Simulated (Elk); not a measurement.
# Magnetic state of GdNi from several starts, part 2 of 2

Does GdNi prefer parallel or opposed moments, or none?

Elk 11.2.3 (patched build); PBE with U = 6.00 eV on Gd f; all-electron APW+lo, Dirac cores, scalar-relativistic bands.

So far. Step 2 (Start 1: ferro ++++): After 23 cycles the largest moment stands at 7.23 μB.

## Step 3: Start 2: antiferro +--+

An opposed order shows whether the pairs that it reverses prefer unlike signs.

The input, elk.in:

```
tasks
  0

xctype
  20

rgkmax
  7.0

nempty
  8

swidth
  0.001837

reducebf
  0.6

epsengy
  1e-05

maxscl
  100

lmaxi
  3

spinpol
  .true.

sppath
  './'

avec
  3.56969264942 -9.79350564087 0.00000000000
  3.56969264942 9.79350564087 0.00000000000
  0.00000000000 0.00000000000 7.97653397205

atoms
  2
  'Gd.in'
  2
  0.8600000000 0.1400000000 0.2500000000   0.000000 0.000000 -0.500000
  0.1400000000 0.8600000000 0.7500000000   0.000000 0.000000 0.500000
  'Ni.in'
  2
  0.5720000000 0.4280000000 0.2500000000   0.000000 0.000000 0.100000
  0.4280000000 0.5720000000 0.7500000000   0.000000 0.000000 -0.100000

ngridk
  10 10 10

dft+u
  1 1
  1 3 0.220496 0.000000
```

Command:

```
$ OMP_NUM_THREADS=8 elk
```

Numbers of over 12 decimals in the logs are rounded to 6 here.

The log of the run:

```text
Warning(init1): few empty states an atom for a second variation :    8.000000000
 they are its basis, with spin, DFT+U, afieldc (12 by default), in Hartree-Fock and RDMFT; 30 and more for pressures
Warning(gndstate): core states of species 2 leak from the muffin-tin :   0.2793527279E-03
Warning(gndstate): forces or DFT+U at lmaxo under 8 : 6
  [figures from our tests cut]: type lmaxo 8 and lmaxapw 10

--- INFO.OUT ---
┌─────────────────────────┐
│ Elk code version 11.2.3 │
└─────────────────────────┘

All units are atomic (Hartree, Bohr, etc.)

┌─────────────────────────────────────────────────┐
│ Ground-state run starting from atomic densities │
└─────────────────────────────────────────────────┘

Lattice vectors :
   3.569692649      -9.793505641       0.000000000
   3.569692649       9.793505641       0.000000000
   0.000000000       0.000000000       7.976533972

Species : 1 (Gd)
 parameters loaded from : Gd.in
 name : gadolinium
 nuclear charge    :   -64.00000000
 electronic charge :    64.00000000
 atomic mass :    286649.2145
 muffin-tin radius :    2.800000000
 number of radial points in muffin-tin :   1393
 inner part over the whole radius :   0.9992705866E-02
 number on inner part of muffin-tin    :    998
 approximate nuclear radius :   0.9600684756E-04
 number of mesh points to nuclear radius :    511
 atomic positions (lattice), magnetic fields (Cartesian) :
  1 :   0.36000000  0.14000000  0.25000000    0.00000000  0.00000000 -0.50000000
  2 :  -0.36000000 -0.14000000 -0.25000000    0.00000000  0.00000000  0.50000000

Species : 2 (Ni)
 parameters loaded from : Ni.in
 name : nickel
 nuclear charge    :   -28.00000000
 electronic charge :    28.00000000
 atomic mass :    106991.5231
 muffin-tin radius :    2.400000000
 number of radial points in muffin-tin :    993
 inner part over the whole radius :   0.9944305101E-02
 number on inner part of muffin-tin    :    701
 approximate nuclear radius :   0.7325707712E-04
 number of mesh points to nuclear radius :    335
 atomic positions (lattice), magnetic fields (Cartesian) :
  1 :   0.07200000  0.42800000  0.25000000    0.00000000  0.00000000  0.10000000
  2 :  -0.07200000 -0.42800000 -0.25000000    0.00000000  0.00000000 -0.10000000

Total number of atoms per unit cell :    4
Total muffin-tin volume :    299.7163167
 ratio of muffin-tin to unit cell volume :   0.5373993901

Spin treatment :
 spin-polarised
 global magnetic field (Cartesian) :    0.000000000       0.000000000       0.000000000
 collinear magnetisation in z-direction

Number of Bravais lattice symmetries :    8
Number of crystal symmetries         :    8
Crystal has inversion symmetry
Real symmetric eigensolver will be used

k-point grid :     10    10    10
k-point offset :    0.000000000       0.000000000       0.000000000
k-point set is reduced with full crystal symmetry group
Total number of k-points :      186

Muffin-tin radius times maximum |G+k| :    7.000000000
 using average radius
Maximum |G+k| for APW functions       :    2.692307692
Maximum (1/2)|G+k|²                   :    3.624260355
Maximum |G| for potential and density :    12.00000000
Constant for pseudocharge density :    8
 order of it for each species :   15  15
 order of it for pair densities of each species (exact exchange by exxq0 0: 15) :   11   8
Radial integration step length :    1

G-vector grid sizes :     40    40    32
Number of G-vectors :    16295

Maximum angular momentum used for
 APW functions            :    8
 outer part of muffin-tin :    6
 inner part of muffin-tin :    3

Number of empty states         :     32
Total number of valence states :    134
Total number of core states    :    116

Third-order local-orbitals added for an l without core states : T
Total number of local-orbitals :    112

Exchange-correlation functional :     20     0     0
 Perdew-Burke-Ernzerhof, Phys. Rev. Lett. 77, 3865 (1996)
 gradient requirement :    1
 generalised gradient approximation (GGA)

DFT+U calculation
 fully localised limit (FLL)
 see Phys. Rev. B 52, R5467 (1995)
 species : 1 (Gd), l = 3, U =   0.22049600, J =   0.00000000

Smearing type :    3
 Fermi-Dirac
Smearing width :   0.1837000000E-02
Effective electronic temperature (K) :    580.0787206

Mixing type :    3
 Broyden mixing, J. Phys. A: Math. Gen. 17, L317 (1984)

Kohn-Sham potential initialised from atomic data

┌──────────────────────────────┐
│ Self-consistent loop started │
└──────────────────────────────┘

┌─────────────────┐
│ Loop number : 1 │
└─────────────────┘

Energies :
 Fermi                       :     0.144465
 sum of occupied eigenvalues :     -15659.915612820
 electron kinetic            :      27700.304564639
 core electron kinetic       :      26951.659289639
 Coulomb                     :     -52674.261284013
 Coulomb potential           :     -42509.858353643
 nuclear-nuclear             :     -2549.2371197467
 electron-nuclear            :     -57801.379559537
 Hartree                     :      7676.3553952698
 Madelung                    :     -31419.332107192
 xc potential                :     -849.15735280094
 xc effective B-field        :     -1.339196
 external B-field            :      0.000000
 exchange                    :     -619.18327711199
 correlation                 :     -9.958741
 DFT+U                       :      1.515343
 electron entropic           :    -0.81386090230398E-03
 total energy                :     -25601.584208591
 (external B-field energy excluded from total)

Density of states at Fermi energy :    74.15788528
 (states/Hartree/unit cell)

Estimated indirect band gap :   0.9983128030E-04
 from k-point 72 to k-point 129
Estimated direct band gap   :   0.5218331834E-02
 at k-point 167

Charges :
 core                        :    116.0000000
 valence                     :    68.00000000
 interstitial                :    4.629425009
 muffin-tins (core leakage)
  species : 1 (Gd)
   atom 1                    :    61.69830218     (  0.1006509263E-04)
   atom 2                    :    61.69830218     (  0.1006509263E-04)
  species : 2 (Ni)
   atom 1                    :    27.98698531     (  0.2691284763E-03)
   atom 2                    :    27.98698531     (  0.2691284763E-03)
 total in muffin-tins        :    179.3705750
 total calculated charge     :    183.9981138
 total charge                :    184.0000000
 error                       :   0.1886155238E-02

Moments :
 interstitial                :  -0.3629550113E-17
 muffin-tins
  species : 1 (Gd)
   atom 1                    :    6.981600500
   atom 2                    :   -6.981600500
  species : 2 (Ni)
   atom 1                    :  -0.4700014891
   atom 2                    :   0.4700014891
 total in muffin-tins        :   0.8881784197E-15
 total moment                :   0.8845488696E-15

[... earlier loops left out ...]

┌──────────────────┐
│ Loop number : 23 │
└──────────────────┘

Energies :
 Fermi                       :     0.262577
 sum of occupied eigenvalues :     -15644.270916361
 electron kinetic            :      27691.206555510
 core electron kinetic       :      26952.825705932
 Coulomb                     :     -52667.572578162
 Coulomb potential           :     -42515.687978560
 nuclear-nuclear             :     -2549.2371197467
 electron-nuclear            :     -57782.413428522
 Hartree                     :      7664.0779701067
 Madelung                    :     -31409.728588882
 xc potential                :     -818.41780729862
 xc effective B-field        :     -1.371686
 external B-field            :      0.000000
 exchange                    :     -617.99404692393
 correlation                 :     -9.953555
 DFT+U                       :      1.529900
 electron entropic           :    -0.95879120266789E-03
 total energy                :     -25602.784684015
 (external B-field energy excluded from total)

Density of states at Fermi energy :    86.38222373
 (states/Hartree/unit cell)

Estimated indirect band gap :   0.4473807587E-03
 from k-point 65 to k-point 69
Estimated direct band gap   :   0.3006199873E-02
 at k-point 24

Charges :
 core                        :    116.0000000
 valence                     :    68.00000000
 interstitial                :    5.244514869
 muffin-tins (core leakage)
  species : 1 (Gd)
   atom 1                    :    62.08610656     (  0.9677461470E-05)
   atom 2                    :    62.08610656     (  0.9677461470E-05)
  species : 2 (Ni)
   atom 1                    :    27.29163600     (  0.2793527279E-03)
   atom 2                    :    27.29163600     (  0.2793527279E-03)
 total in muffin-tins        :    178.7554851
 total calculated charge     :    183.9981991
 total charge                :    184.0000000
 error                       :   0.1800934791E-02

Moments :
 interstitial                :  -0.1547708391E-16
 muffin-tins
  species : 1 (Gd)
   atom 1                    :    7.139494598
   atom 2                    :   -7.139494598
  species : 2 (Ni)
   atom 1                    :   0.1569138363E-01
   atom 2                    :  -0.1569138363E-01
 total in muffin-tins        :   0.1783295733E-14
 total moment                :   0.1767818649E-14

┌──────────────────────────────┐
│ Self-consistent loop stopped │
└──────────────────────────────┘

Warning : core states of species 2 leak from the muffin-tin :   0.2793527279E-03

Warning : forces or DFT+U at lmaxo under 8 : 6

Wrote STATE.OUT
```

It took 14 min on 8 threads of Arm Neoverse V2, shared host; peak memory 1 GiB.

Spin moment in the muffin-tin sphere by atom:

```
atom  spin moment in the muffin-tin sphere (μB)
 Gd1                                       7.14
 Gd2                                      -7.14
 Ni3                                       0.02
 Ni4                                      -0.02
```

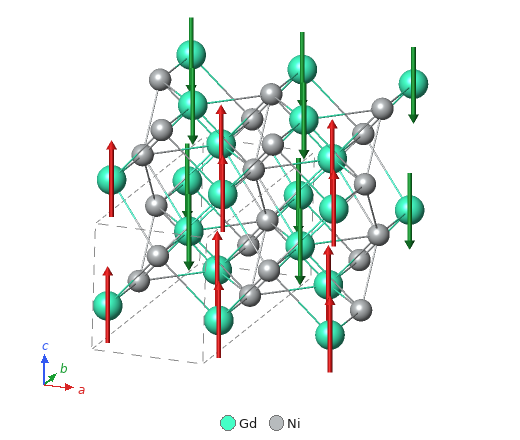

Spin moment in the muffin-tin sphere as arrows, the longest 7.14 μB. Up and down stand for the sign. Arrows give size and sign along the axis of quantisation, drawn up and down the page. The two directions have two colours. 2×1×2 conventional cells are drawn. Some periodic images of atoms are drawn too.

Numbers from this step:

- density of states at the Fermi level: 3.174 states/eV/cell
- moment between the spheres: 0 μB
- magnetization: 0 μB
- final state: antiferromagnetic

The moments seeded on 2 Ni atoms fell under 0.15 μB.

It lies 10.6 meV a seeded atom over the first start, and its largest moment is 7.14 μB against 7.23 μB.

## Step 4: Start 3: no spin polarisation

This run holds no moments, which gives a state to set the others against.

The input, elk.in:

```
tasks
  0

xctype
  20

rgkmax
  7.0

nempty
  8

swidth
  0.001837

epsengy
  1e-05

maxscl
  100

lmaxi
  3

sppath
  './'

avec
  3.56969264942 -9.79350564087 0.00000000000
  3.56969264942 9.79350564087 0.00000000000
  0.00000000000 0.00000000000 7.97653397205

atoms
  2
  'Gd.in'
  2
  0.8600000000 0.1400000000 0.2500000000   0.000000 0.000000 0.000000
  0.1400000000 0.8600000000 0.7500000000   0.000000 0.000000 0.000000
  'Ni.in'
  2
  0.5720000000 0.4280000000 0.2500000000   0.000000 0.000000 0.000000
  0.4280000000 0.5720000000 0.7500000000   0.000000 0.000000 0.000000

ngridk
  10 10 10

dft+u
  1 1
  1 3 0.220496 0.000000
```

Command:

```
$ OMP_NUM_THREADS=8 elk
```

The log of the run:

```text
Warning(init1): few empty states an atom for a second variation :    8.000000000
 they are its basis, with spin, DFT+U, afieldc (12 by default), in Hartree-Fock and RDMFT; 30 and more for pressures
Warning(gndstate): failed to reach self-consistency after 100 loops
Warning(gndstate): core states of species 2 leak from the muffin-tin :   0.2794657324E-03
Warning(gndstate): forces or DFT+U at lmaxo under 8 : 6
  [figures from our tests cut]: type lmaxo 8 and lmaxapw 10

--- INFO.OUT ---
┌─────────────────────────┐
[...]
atom 2                    :    61.01591220     (  0.1165081672E-04)
  species : 2 (Ni)
   atom 1                    :    27.99874164     (  0.2794657324E-03)
   atom 2                    :    27.99874164     (  0.2794657324E-03)
 total in muffin-tins        :    178.0293077
 total calculated charge     :    183.9980759
 total charge                :    184.0000000
[...]
┌──────────────────────────────┐
│ Self-consistent loop stopped │
└──────────────────────────────┘

Warning : core states of species 2 leak from the muffin-tin :   0.2794657324E-03

Warning : forces or DFT+U at lmaxo under 8 : 6

Wrote STATE.OUT

[key lines of the parts left out:]
total energy                :     -25600.732342953
```

It took 15 min on 8 threads; peak memory 0.67 GiB.

The run stopped without converging, so none of its numbers is a property of the system.

The energy still jumps by eV from cycle to cycle: the cycles are not settling, and other mixing or another start is needed.

After 100 loops the RMS change of the potential stands at 9e-01 Ha, and it does not fall steadily.

## Step 5: Ranking

These are free energies at a smearing of 0.05 eV, so its entropy term is in the differences. They are divided by the number of seeded atoms, so that cells of unlike size compare.

Orders:

```
         start        final state  typed order kept  energy over the lowest (meV a seeded atom)  largest sphere moment (μB)  net moment (μB a primitive cell)  DOS at the Fermi level (states/eV a primitive cell)  mesh matched  CPU time (s)
    ferro ++++      ferromagnetic                no                                           0                       7.229                              14.8                                                2.947           yes          5875
antiferro +--+  antiferromagnetic                no                                       10.62                       7.139                                 0                                                3.174           yes          5634
```

## Step 6: Results

```yaml
lowest_state_found: ferromagnetic (typed ferro ++++)
largest_site_moment: 7.23 μB
next_state: antiferromagnetic, 10.6 meV a seeded atom higher
```

The lowest state found is ferromagnetic, reached from the start ferro ++++, with moments up to 7.23 μB. The next state costs 11 meV a seeded atom. The divisor counts seeded atoms that end without a moment (2 of 4 in the lowest run); counted by the atoms that keep one, the energies are 2 times larger. 1 start gave no converged result and is missing from the ranking; the run without spin is the one. Only 3 starts are shown; other collinear patterns, canted and longer-period orders are not. The f shell is half filled, so the spin-only picture is fair.

[Logs and program files are shortened in this print: banners, set-up blocks, solver, clock and traceback lines can be left out without a mark of their own.]

[Logs are printed without paths, hosts, clocks, repeated set-up lines and the standing remarks that a program may print on its own settings, such as how far it seeks lower states.]

[Hosts, paths, dates, database ids (printed as entryN), source tags and the programs' standing remarks are cut or masked in the printed files.]

[Where a cell is said to come from a database of computed structures, the database is the Materials Project.]
